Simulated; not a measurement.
# Relaxation around K on the Lu site in K₃LuF₆

K on the Lu site in K₃LuF₆, a crystal with space group P2₁/c: charge state −1, in a supercell of 60 atoms whose total spin moment was set to 1 μB. The atoms were relaxed with PBEsol.

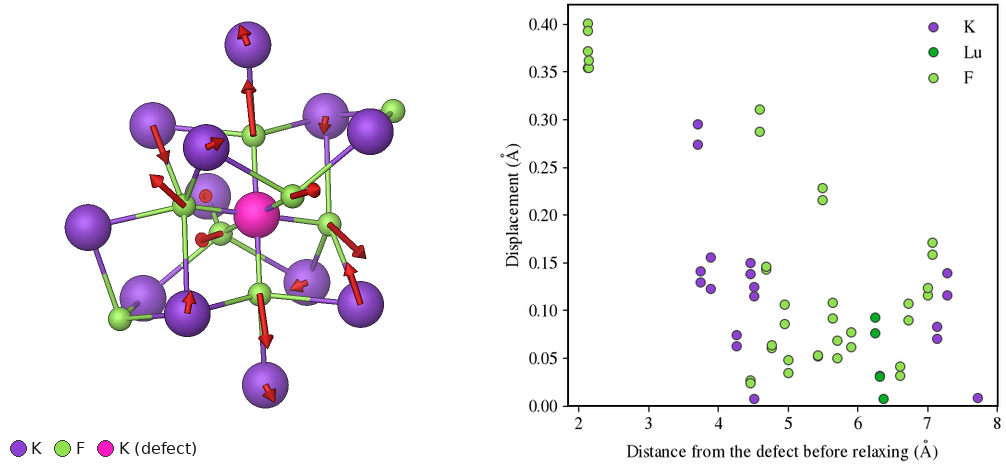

Left: the surroundings of the defect before relaxing, with arrows 4 times as long as the displacements. Right: how far each other atom moves.

The nearest neighbours of the K atom are six F. Their distance from it grows from 2.13 to 2.49 Å on average. They don't all do so alike: afterwards they lie between 2.44 and 2.53 Å away. The largest displacement of another atom is 0.40 Å; beyond 4.5 Å, half the shortest distance between a defect and its periodic image, no atom moves by more than 0.32 Å.

Cost of the run (relaxation of atoms, PBEsol, spin-polarised, K19Lu5F36, 60 atoms, charge -1, k-mesh 1×1×1, cutoff 420 eV): 13 min of wall time on 4 threads of Intel Xeon Platinum 8259CL at 2.50GHz (Skylake/Cascade Lake), shared host.
